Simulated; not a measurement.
# Single-point calculation of Y₂GaNi₂

The run: single-point calculation of Y₂GaNi₂ (Immm, 5 atoms in the cell). Method and program: DFT r2SCAN, scalar-relativistic, plane waves, PAW, no spin polarisation.

The structure derives from a Materials Project entry.

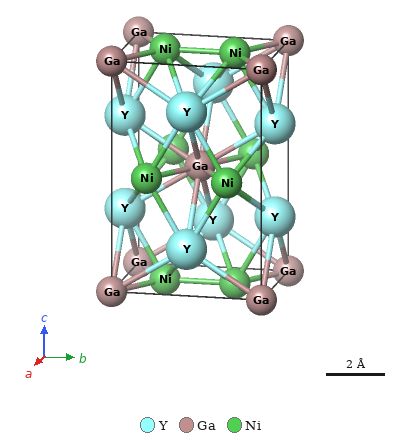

Fig. 1: The input geometry (ball-and-stick view of the cell 2 times as large as that of the calculation, set on its symmetry axes, seen slightly off an axis). An atom can appear more than once, as a periodic image.

### Summary

```json
{"quantity": "outcome", "value": "converged"}
{"quantity": "space group (tolerance 0.01 Å)", "value": "Immm (71)"}
{"quantity": "electrons treated", "value": "71"}
{"quantity": "free energy", "value": "−23203.1071 eV"}
{"quantity": "Fermi energy", "value": "13.227 eV"}
{"quantity": "gap on the k-point mesh", "value": "none (metallic)"}
{"quantity": "pressure", "value": "0.10 GPa"}
{"quantity": "largest force (length of the vector)", "value": "0.019 eV/Å"}
{"quantity": "hardware", "value": "2 threads of Arm Neoverse N1, 98 GiB of memory available, shared host"}
{"quantity": "wall time", "value": "2.5 min (CPU time 5 min)"}
{"quantity": "peak memory", "value": "0.97 GiB"}
```

### Remarks

The run has no spin polarisation, so a magnetic state may lie lower.

### The input
```yaml
crystal:
  lattice:
    - [4.17116936, 0.0, 0.0]
    - [0.0, 5.33088234, 0.0]
    - [-2.08558468, -2.66544117, 4.12434875]
  atoms:
    - { symbol: "Y", position: [0.20212652, 0.70212652, 0.40425304] }
    - { symbol: "Y", position: [0.79787348, 0.29787348, 0.59574696] }
    - { symbol: Ga, position: [0.0, 0.0, 0.0] }
    - { symbol: Ni, position: [0.5, 0.26759145, 0.0] }
    - { symbol: Ni, position: [0.5, 0.73240855, 0.0] }
basis:
  ecutwfc: 500
  fft_grid_basis: typed
kpoints:
  mp_grid: { grid: [10, 10, 10] }
hamiltonian:
  xc: r2scan
  pseudopotentials: { kind: paw }
scf:
  occupations: { method: gaussian, width: 0.05 }
output:
  forces: true
  stress: true
  eigenvalues: true
  bader: true
  write_density: true
  volumetric_format: npy
  elf: true
```

Launched with:
```bash
dft run input.yaml --threads 2 --pin off --max-ram 4096MiB --backend cpu --events-out ev --progress --plain --runs-dir out
```

### What the program printed
```
Engine: dft, aarch64-unknown-linux-gnu
Pseudopotentials: kind: paw
Pseudopotential: Y, paw, valence charge 11, recommended cutoff 500 eV (meta_gga), Y.paw
Pseudopotential: Ga, paw, valence charge 13, recommended cutoff 500 eV (meta_gga), Ga.paw
Pseudopotential: Ni, paw, valence charge 18, recommended cutoff 500 eV (meta_gga), Ni.paw
Functional definition: r2SCAN
  parameter k0 = 0.174
  parameter k1 = 0.065
  parameter a1 = 4.9479
  exchange = r2scan_x(k0 = k0, k1 = k1, a1 = a1)
  correlation = r2scan_c
Crystal: 5 atoms, lattice volume = 91.709 Å³
Basis set: ecut = 500 eV, 2321 PW (Γ), exchange–correlation on 128×160×160 points (64 copies of the dense FFT grid, shifted against one another)
Bands: 43, of which v1, the nominal top of the filled ones, is band 36 counted from 1 (35 counted from 0)
Symmetry: 8 space group operations
Space group: Immm (ITA 71), of the structure as read, at distance tolerance 4.5e-5 Å
k-points: 171 of 1000
Non-local potential: Y, projectors of the file, l = 0: 3, l = 1: 2, l = 2: 2, l = 3: 1
Non-local potential: Ga, projectors of the file, l = 0: 2, l = 1: 2, l = 2: 3, l = 3: 1
Non-local potential: Ni, projectors of the file, l = 0: 3, l = 1: 2, l = 2: 3, l = 3: 1
PAW form: soft (Blöchl's): semilocal exchange-correlation on the pseudo side does not see the compensation charge
PAW frozen core: Y, regenerated for the run's functional (the file was generated under x = pbe(κ = 0.804, μ = 0.2195149727645171), c = pbe(β = 0.06672455060314922))
PAW frozen core: Ga, regenerated for the run's functional (the file was generated under x = pbe(κ = 0.804, μ = 0.2195149727645171), c = pbe(β = 0.06672455060314922))
PAW frozen core: Ni, regenerated for the run's functional (the file was generated under x = pbe(κ = 0.804, μ = 0.2195149727645171), c = pbe(β = 0.06672455060314922))
PAW one-centre angular grid: Y, 590 points (default); XC on 160 Gauss nodes
PAW one-centre angular grid: Ga, 590 points (default); XC on 160 Gauss nodes
PAW one-centre angular grid: Ni, 590 points (default); XC on 160 Gauss nodes
Initial density: superposition of atomic densities (neutral atoms: chi_scale 0, normalization atom), corrected by the library's trained network
Initial wavefunctions: pseudopotential atomic-orbital guess
Functional: x = r2scan, c = r2scan; τ floored in thin density (d = 2e-4 eV/Å³)
SCF iter   1: F=—  HF=-23203.057191 eV  |F-HF|=—  |Δ(HF+E_count)|=         —  Δρ=4.16e-2  dr2=1.53e0  dr2_τ=1.13e-1  ethr=1.77e-3  ⟨swp⟩=6.2  Hψ=27008  notcnv=0
preconditioner: auto → Kerker (q_TF=auto, 2.614 Å⁻¹)  [metal: Δε(μ)=0.004 eV  Ē_g=12.237 eV  σ=0.050 eV  W_gap=0.05  n_scr=28 (ndim 8)  ℏωp=27.7 eV  f_vac=0.000  D(μ)=3.97/eV (n_scr^D=32)]
SCF iter   2: F=—  HF=-23203.417755 eV  |F-HF|=—  |Δ(HF+E_count)|=   3.61e-1  Δρ=7.69e-2  dr2=3.68e0  dr2_τ=3.05e-2  ethr=1.77e-3  ⟨swp⟩=3.0  Hψ=12596  notcnv=0  defer=440  recentre
SCF iter   3: F=—  HF=-23203.133097 eV  |F-HF|=—  |Δ(HF+E_count)|=   2.85e-1  Δρ=1.49e-2  dr2=2.53e-1  dr2_τ=5.50e-4  ethr=1.77e-3  ⟨swp⟩=2.5  Hψ=10058  notcnv=0  defer=438
SCF iter   4: F=—  HF=-23203.109097 eV  |F-HF|=—  |Δ(HF+E_count)|=   2.40e-2  Δρ=1.01e-2  dr2=5.95e-2  dr2_τ=8.56e-4  ethr=3.57e-4  ⟨swp⟩=2.1  Hψ=9620  notcnv=0  defer=434
SCF iter   5: F=—  HF=-23203.107711 eV  |F-HF|=—  |Δ(HF+E_count)|=   1.39e-3  Δρ=4.52e-3  dr2=1.20e-2  dr2_τ=9.48e-5  ethr=8.38e-5  ⟨swp⟩=2.0  Hψ=7814  notcnv=0  defer=434
SCF iter   6: F=—  HF=-23203.107185 eV  |F-HF|=—  |Δ(HF+E_count)|=   5.25e-4  Δρ=1.72e-3  dr2=2.21e-3  dr2_τ=6.08e-6  ethr=1.69e-5  ⟨swp⟩=2.0  Hψ=10515  notcnv=0  defer=434
SCF iter   7: F=—  HF=-23203.107158 eV  |F-HF|=—  |Δ(HF+E_count)|=   2.78e-5  Δρ=1.08e-3  dr2=8.77e-4  dr2_τ=5.63e-6  ethr=3.11e-6  ⟨swp⟩=1.5  Hψ=7064  notcnv=0  defer=434
SCF iter   8: F=—  HF=-23203.107108 eV  |F-HF|=—  |Δ(HF+E_count)|=   5.00e-5  Δρ=1.01e-4  dr2=7.30e-6  dr2_τ=9.39e-8  ethr=1.23e-6  ⟨swp⟩=2.0  Hψ=8253  notcnv=0  defer=434
SCF iter   9: F=—  HF=-23203.107107 eV  |F-HF|=—  |Δ(HF+E_count)|=   3.70e-7  Δρ=1.58e-5  dr2=2.61e-7  dr2_τ=4.53e-9  ethr=1.03e-8  ⟨swp⟩=2.0  Hψ=11548  notcnv=0  defer=434
SCF iter  10: F=—  HF=-23203.107108 eV  |F-HF|=—  |Δ(HF+E_count)|=   1.55e-7  Δρ=2.77e-5  dr2=5.46e-7  dr2_τ=2.37e-9  ethr=1.41e-10  ⟨swp⟩=9.9  Hψ=31710  notcnv=0
SCF iter  11: F=—  HF=-23203.107108 eV  |F-HF|=—  |Δ(HF+E_count)|=   1.63e-8  Δρ=1.18e-5  dr2=1.01e-7  dr2_τ=5.49e-10  ethr=3.67e-10  ⟨swp⟩=2.0  Hψ=10248  notcnv=0
SCF iter  12: F=-23203.107108 eV  HF=-23203.107108 eV  |F-HF|=2.28e-8  |Δ(HF+E_count)|=   7.66e-9  Δρ=5.76e-6  dr2=2.43e-8  dr2_τ=1.22e-10  ethr=1.41e-10  ⟨swp⟩=4.0  Hψ=20985  notcnv=0
SCF 1 converged in 12 iterations: F = -23203.107108 eV  dr2 = 2.43e-8
  greatest PAW one-centre occupation: 1.001 electrons in one spin orbital (limit 2), on the Ni atom at site 4 (counted from 0), in its partial waves of l = 1
```

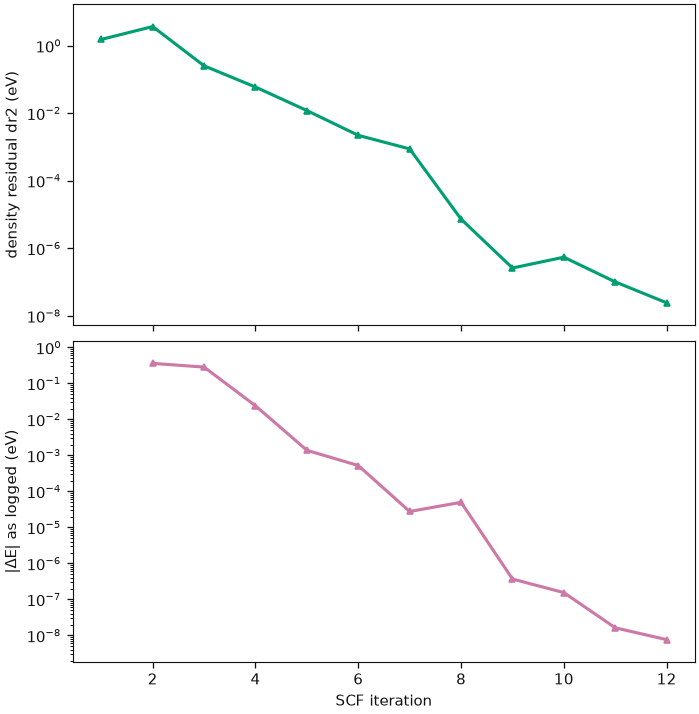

Fig. 2: Convergence of the self-consistent field: density residual dr2 and size of the energy change against the SCF iteration. The residual falls unevenly and jumps up by a factor of two or more 2 times on the way down.

```
SCF converged after 12 iterations
Free energy (F): -23203.107108 eV
Harris-Foulkes:  -23203.107108 eV  (|F-HF|=2.28e-8)
Internal energy: -23203.101861 eV  (E = F + TS)
E sigma→0 (E₀):  -23203.104484 eV
Entropy (-TS):   -0.005247 eV (-1.049 meV/atom)
Fermi energy:    13.226931 eV
--- Per-component energies (eV) ---
  E_band       = -949.106154
  E_kinetic    = 1297.656076
  E_local      = -12084.030048  (includes V_loc(G=0)·N_el)
  E_nonlocal   = 1807.722983
  E_hartree    = 5188.587962
  E_xc         = -558.237952
  E_vxc        = -741.793576  (∫ρ·V_xc dr)
  E_paw        = -10978.369953  (= ΣΔE_a)
  E_vpaw       = -1651.424838  (= ΣTr[D̂ρ^β])
  E_aug_tail   = 0.000430  (compensation charges beyond the density's cutoff)
  E_vtau       = 45.567563  (kinetic-family band-sum trace: ∫τ·v_τ [+ j·A + Jᵃ·Aᵃ] dr)
  E_ewald      = -7874.870246
  E_core_change = -1.561114  (= ΣΔE_core)
  E_smearing   = -0.005247  (= −TS)
  E_closure    = -0.000000  (closes the sum)
  Σ components = -23203.107108   (vs F -23203.107108, Δ=0.00e0)
--- Forces (eV/Å), atoms counted from 1 ---
  atom   1  Y      0.00000000     0.00000000    -0.01857773
  atom   2  Y     -0.00000000    -0.00000000     0.01857773
  atom   3  Ga     0.00000000     0.00000000     0.00000000
  atom   4  Ni     0.00000000    -0.00018693     0.00000000
  atom   5  Ni    -0.00000000     0.00018693     0.00000000
  max |Σ_I F_I| component: 1.39e-17 eV/Å
--- Stress (GPa, compression-positive) ---
        0.241723       0.000000       0.000000
        0.000000      -0.127872       0.000000
        0.000000       0.000000       0.172771
  P = ⅓ Tr σ = 0.0955 GPa (0.955 kbar)
--- Band table (eV; the first three rows and the last of 171) ---
  k-point 0: bands = ["-93.4359", "-93.4289", "-52.4124", "-52.3573", "-52.3501", "-52.3465", "-52.3392", "-52.3365", "-30.7400", "-30.6439", "-10.3596", "-10.2070", "-10.1160", "-9.9569", "-9.9463", "-9.9109", "-1.5134", "-1.4980", "-1.4936", "-1.4799", "-1.4750", "4.5332", "9.3167", "9.9337", "10.4204", "10.4801", "10.5229", "11.3494", "11.4708", "11.5372", "11.9546", "12.0581", "12.0863", "12.4029", "12.5245", "13.4599", "13.4647", "13.5926", "13.8930", "15.2614", "16.9519", "17.6732", "18.2706"]
  k-point 1: bands = ["-93.4359", "-93.4289", "-52.4124", "-52.3573", "-52.3501", "-52.3465", "-52.3392", "-52.3365", "-30.7380", "-30.6457", "-10.3647", "-10.2119", "-10.1199", "-9.9558", "-9.9422", "-9.9068", "-1.5135", "-1.4986", "-1.4934", "-1.4803", "-1.4759", "4.6295", "9.3799", "9.7833", "10.4308", "10.4510", "10.4862", "11.2896", "11.4445", "11.4717", "11.9639", "12.0666", "12.0853", "12.2184", "12.8494", "13.1885", "13.4787", "13.7351", "14.2563", "15.2301", "16.8747", "17.6182", "18.0169"]
  k-point 2: bands = ["-93.4359", "-93.4289", "-52.4124", "-52.3573", "-52.3501", "-52.3465", "-52.3392", "-52.3365", "-30.7322", "-30.6511", "-10.3775", "-10.2290", "-10.1294", "-9.9483", "-9.9319", "-9.8966", "-1.5138", "-1.5004", "-1.4931", "-1.4815", "-1.4785", "4.8964", "9.4826", "9.5521", "10.3676", "10.3738", "10.4555", "11.1924", "11.3259", "11.3839", "11.6782", "11.9802", "12.0825", "12.2812", "12.6082", "13.5258", "13.7804", "14.1041", "14.8496", "15.1433", "16.7070", "17.2307", "17.5451"]
  k-point 170: bands = ["-93.4351", "-93.4297", "-52.3994", "-52.3561", "-52.3513", "-52.3496", "-52.3455", "-52.3405", "-30.7013", "-30.6747", "-10.3555", "-10.3391", "-10.2251", "-9.9353", "-9.9072", "-9.8938", "-1.5096", "-1.5053", "-1.5044", "-1.4861", "-1.4591", "6.5828", "8.7588", "9.8941", "10.2904", "10.6522", "10.8834", "11.0540", "11.1263", "11.1378", "11.4626", "11.4930", "11.5521", "11.5868", "12.0836", "13.4597", "13.7882", "13.9573", "14.6671", "15.8425", "16.5169", "17.2653", "17.3337"]
--- Bader charges: 5 sites ---
  site symbol  charge [e]  shift [e]
     0      Y      1.5256     0.0000
     1      Y      1.5256     0.0000
     2     Ga     -0.8263     0.0013
     3     Ni     -1.1125     0.0006
     4     Ni     -1.1125     0.0006
  estimated error of the sums over rays = 8.5e-4 e
```

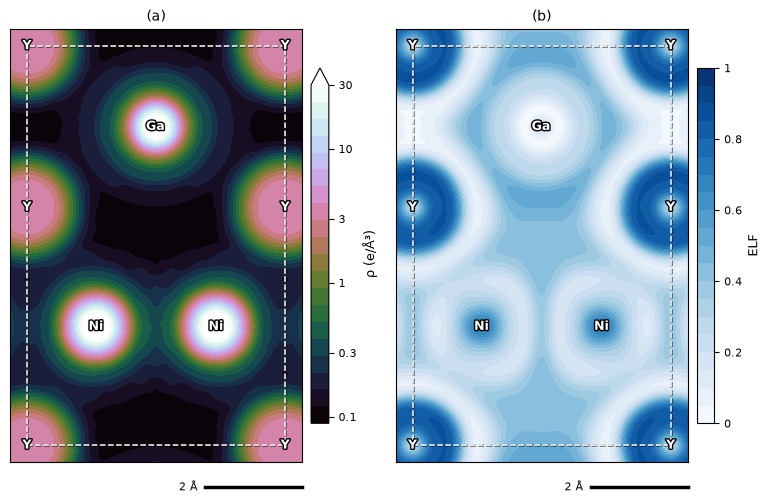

Fig. 3: (a) valence electron density; (b) electron localisation function on the (100) plane of the conventional cell. The section cuts through Y, Ga and Ni sites. Ni–Ni (2.48 Å): ρ is about 0.36 e/Å³ halfway; the ELF is about 0.35 at the midpoint; no localised pair between them. Y–Ni (2.84 Å): ρ is about 0.2 e/Å³ halfway; the ELF is about 0.15 at the midpoint; no shared electron pair. Y–Ga (3.14 Å): ρ at the midpoint is about 0.16 e/Å³; the ELF is about 0.25 at the midpoint and 0.10 at its lowest between the atoms (no localised pair between them). Away from the nuclei the density in this plane falls to 0.09 e/Å³ at its lowest. The strong features right at Y and Ni lie inside the PAW spheres (semicore, d or f shells) and say nothing about bonding. The fields are those of the smooth PAW valence density.
